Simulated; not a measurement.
TiH2: single-point calculation

TiH2 (Cm, 3 atoms in the cell), computed with DFT PBEsol, scalar-relativistic, plane waves, PAW, no spin polarisation.

The structure derives from an entry of the Crystallography Open Database. It belongs to a series of runs on one base structure; here: atom 1 (Ti) moved by (-0.600, -0.600) A along x and z. Figures and captions count atoms from 1; the log counts them from 0 in places.

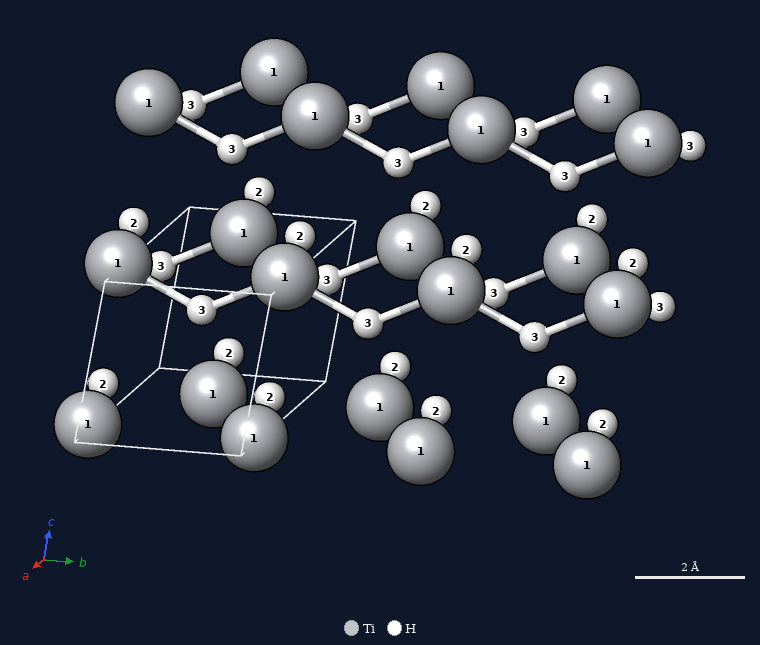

The structure (ball-and-stick view of the cell 2 times as large as that of the calculation, set on its symmetry axes, repeated 1 × 3 × 2, seen slightly off an axis; atoms are numbered from 1 in the order of the input). An atom can appear more than once, as a periodic image. Near neighbours in the periodic cell (some may lie outside the picture): Ti has 3 H at 1.10 to 1.77 Å; H has 1 Ti at 1.10 Å; H has 2 Ti at 1.77 Å.

Results in brief:

```csv
quantity,value
outcome,converged
space group (tolerance 0.01 Å),Cm (8)
electrons treated,14
free energy,−2500.8018 eV
Fermi energy,11.493 eV
gap on the k-point mesh,none (metallic)
pressure,51.43 GPa
largest force (length of the vector),22.500 eV/Å
hardware,"1 thread of Arm Neoverse V1, 24 GiB of memory available, shared host"
wall time,82 s
peak memory,0.91 GiB
```

Input:
```yaml
crystal:
  lattice:
    - [-1.5965, 1.5965, 2.1335]
    - [1.5965, -1.5965, 2.1335]
    - [1.5965, 1.5965, -2.1335]
  atoms:
    - { symbol: Ti, position: [-0.1406140145, -0.32852507, -0.1879110554] }
    - { symbol: H, position: [0.75, 0.25, 0.5] }
    - { symbol: H, position: [0.25, 0.75, 0.5] }
basis:
  ecutwfc: 420
kpoints:
  mp_grid: { grid: [20, 20, 20] }
hamiltonian:
  xc: pbesol
scf:
  occupations: { method: gaussian, width: 0.15 }
output:
  forces: true
  stress: true
  eigenvalues: true
  write_density: true
  write_potential: true
  elf: true
  volumetric_format: npy
```

Command:
```bash
dft run input.yaml --threads 1 --pin off --max-ram 2560MiB --backend cpu --events-out ev --progress --plain --runs-dir out
```

What the program printed:
```
Engine: dft, aarch64-unknown-linux-gnu
Pseudopotentials: kind: paw
Pseudopotential: Ti, paw, valence charge 12, recommended cutoff 420 eV (normal), Ti.paw
Pseudopotential: H, paw, valence charge 1, recommended cutoff 420 eV (normal), H.paw
Functional definition: PBEsol
  exchange = pbesol_x
  correlation = pbesol_c
Crystal: 3 atoms, lattice volume = 21.752 Å³
Basis set: ecut = 420 eV, 427 PW (Γ), exchange–correlation on 48×48×48 points (8 copies of the dense FFT grid, shifted against one another)
Bands: 11, of which v1, the nominal top of the filled ones, is band 7 counted from 1 (6 counted from 0)
Symmetry: 2 space group operations
Space group: Cm (ITA 8), of the structure as read, at distance tolerance 2.8e-5 Å
k-points: 2112 of 8000 (time reversal used)
Non-local potential: Ti, projectors of the file, l = 0: 3, l = 1: 2, l = 2: 3, l = 3: 1
Non-local potential: H, projectors of the file, l = 0: 2, l = 1: 1
PAW form: soft (Blöchl's): semilocal exchange-correlation on the pseudo side does not see the compensation charge
PAW frozen core: Ti, regenerated for the run's functional, and the local potential with it (the file was generated under x = pbe(κ = 0.804, μ = 0.2195149727645171), c = pbe(β = 0.06672455060314922))
PAW one-centre angular grid: Ti, 590 points (default); XC on 64 Gauss nodes
PAW one-centre angular grid: H, 110 points (default); XC on 64 Gauss nodes
Initial density: superposition of atomic densities (neutral atoms: chi_scale 0, normalization atom), corrected by the library's trained network
Initial wavefunctions: pseudopotential atomic-orbital guess
Functional: x = pbesol(κ = 0.804, μ = 0.12345679012345678), c = pbesol(β = 0.046)
SCF iter   1: F=—  HF=-2500.817336 eV  |F-HF|=—  |Δ(HF+E_count)|=         —  Δρ=1.95e-2  dr2=6.06e-2  ethr=1.77e-3  ⟨swp⟩=4.4  Hψ=125735  notcnv=0
preconditioner: auto → none  [metal: Δε(μ)=0.001 eV  Ē_g=6.557 eV  σ=0.150 eV  W_gap=0.00  n_scr=8 (ndim 8)  ℏωp=19.5 eV  f_vac=0.000  D(μ)=1.26/eV (n_scr^D=14)  sad-step TF]
SCF iter   2: F=—  HF=-2500.805790 eV  |F-HF|=—  |Δ(HF+E_count)|=   1.15e-2  Δρ=1.02e-2  dr2=1.70e-2  ethr=4.33e-4  ⟨swp⟩=1.0  Hψ=40128  notcnv=0
SCF iter   3: F=—  HF=-2500.801826 eV  |F-HF|=—  |Δ(HF+E_count)|=   3.96e-3  Δρ=9.27e-4  dr2=1.18e-4  ethr=1.22e-4  ⟨swp⟩=2.2  Hψ=29360  notcnv=0
SCF iter   4: F=—  HF=-2500.801837 eV  |F-HF|=—  |Δ(HF+E_count)|=   1.07e-5  Δρ=5.06e-4  dr2=4.76e-5  ethr=8.41e-7  ⟨swp⟩=2.0  Hψ=36199  notcnv=0
SCF iter   5: F=—  HF=-2500.801823 eV  |F-HF|=—  |Δ(HF+E_count)|=   1.39e-5  Δρ=1.77e-4  dr2=5.51e-6  ethr=3.40e-7  ⟨swp⟩=2.1  Hψ=36159  notcnv=0
SCF iter   6: F=-2500.801821 eV  HF=-2500.801821 eV  |F-HF|=2.12e-8  |Δ(HF+E_count)|=   1.41e-6  Δρ=2.40e-5  dr2=5.67e-8  ethr=7.14e-10  ⟨swp⟩=6.7  Hψ=145128  notcnv=0
SCF 1 converged in 6 iterations: F = -2500.801821 eV  dr2 = 5.67e-8
  greatest PAW one-centre occupation: 0.999 electrons in one spin orbital (limit 2), on the Ti atom at site 0 (counted from 0), in its partial waves of l = 1
SCF converged after 6 iterations
Free energy (F): -2500.801821 eV
Harris-Foulkes:  -2500.801821 eV  (|F-HF|=2.12e-8)
Internal energy: -2500.786950 eV  (E = F + TS)
E sigma→0 (E₀):  -2500.794385 eV
Entropy (-TS):   -0.014872 eV (-4.957 meV/atom)
Fermi energy:    11.493341 eV
--- Per-component energies (eV) ---
  E_band       = -175.226156
  E_kinetic    = 311.925007
  E_local      = -944.942401  (includes V_loc(G=0)·N_el)
  E_nonlocal   = 16.529266
  E_hartree    = 383.115840
  E_xc         = -116.909661
  E_vxc        = -147.933127  (∫ρ·V_xc dr)
  E_paw        = -1026.992647  (= ΣΔE_a)
  E_vpaw       = -177.026875  (= ΣTr[D̂ρ^β])
  E_aug_tail   = -0.002832  (compensation charges beyond the density's cutoff)
  E_ewald      = -1123.648905
  E_core_change = 0.139384  (= ΣΔE_core)
  E_smearing   = -0.014872  (= −TS)
  E_closure    = -0.000000  (closes the sum)
  Σ components = -2500.801821   (vs F -2500.801821, Δ=0.00e0)
--- Forces (eV/Å), atoms counted from 1 ---
  atom   1  Ti    19.68281905     0.00000000    10.90115376
  atom   2  H    -19.84691546     0.00000000    -9.84301984
  atom   3  H      0.16414621     0.00000000    -1.05802393
  max |Σ_I F_I| component: 1.10e-4 eV/Å
--- Stress (GPa, compression-positive) ---
      127.304057       0.000000      65.636347
        0.000000       4.186198       0.000000
       65.636392       0.000000      22.803181
  P = ⅓ Tr σ = 51.4311 GPa (514.311 kbar)
--- Band table (eV; the first three rows and the last of 2112) ---
  k-point 0: bands = ["-45.2153", "-22.1580", "-21.2189", "-21.1828", "1.8933", "7.5387", "11.7109", "11.7847", "12.7830", "13.1907", "19.1435"]
  k-point 1: bands = ["-45.2135", "-22.1645", "-21.2257", "-21.1867", "1.9749", "7.5423", "11.6946", "11.7950", "12.7185", "13.1798", "19.1907"]
  k-point 2: bands = ["-45.2080", "-22.1837", "-21.2457", "-21.1974", "2.2153", "7.5482", "11.5851", "11.9080", "12.4899", "13.1968", "19.2889"]
  k-point 2111: bands = ["-45.1300", "-22.3776", "-21.5070", "-21.3754", "5.7155", "5.8969", "11.2552", "13.6747", "13.9187", "14.4820", "16.7315"]
```

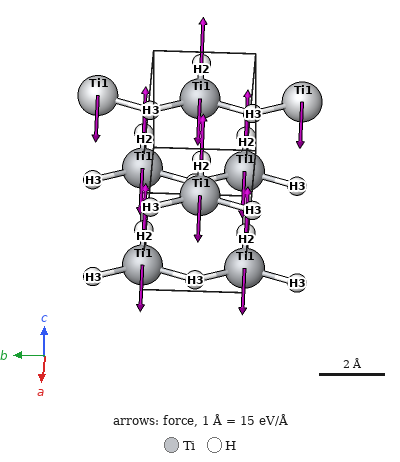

Forces on the atoms as pink arrows (ball-and-stick view of the cell 2 times as large as that of the calculation, set on its symmetry axes, seen at an oblique angle; neighbours outside the cell are drawn fainter; atoms are numbered from 1 in the order of the input); the smallest are left out. The largest act on Ti1 (22.50 eV/Å); H2 (22.15 eV/Å). The geometry is not a stationary point of this energy.

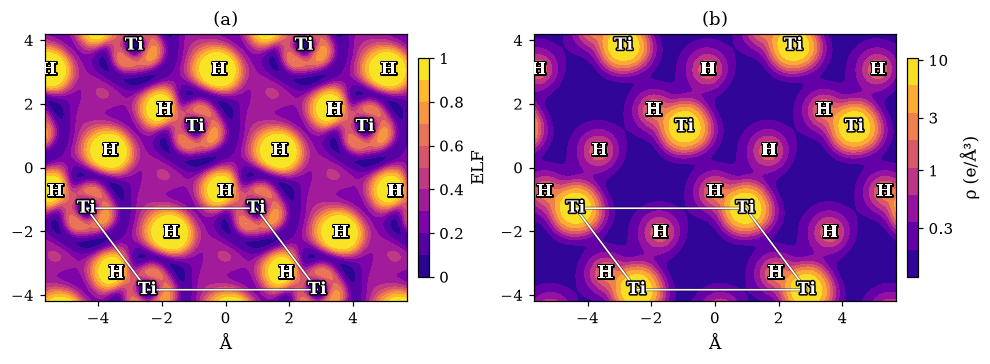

(a) electron localisation function; (b) valence electron density on the (010) plane of the conventional cell. Ti–H (1.10 Å): the density is about 5.1 e/Å³ at the midpoint, with its minimum of 2.5 e/Å³ about 0.9 Å from Ti; the ELF climbs to about 0.95 towards the hydrogen, as it does in any bond to H. Away from the nuclei the density in this plane falls to 0.11 e/Å³ at its lowest. The strong features right at Ti lie inside the PAW spheres (semicore, d or f shells) and say nothing about bonding. In a PAW calculation such maps are meaningful between the atoms, not at the nuclei.

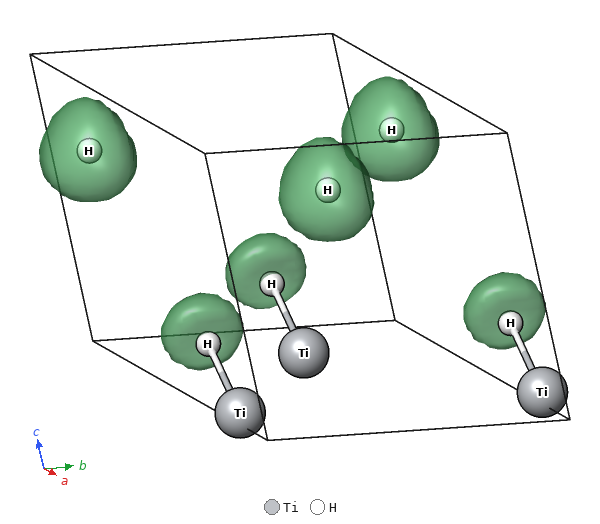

Isosurface of the ELF at 0.9 (green), seen slightly off an axis. Core shells and regions of very low density are left out. Sticks mark near contacts. The outline is the cell set on symmetry axes. Profiles from the grid: Ti–H (1.10 Å): the ELF climbs to about 0.95 towards the hydrogen.
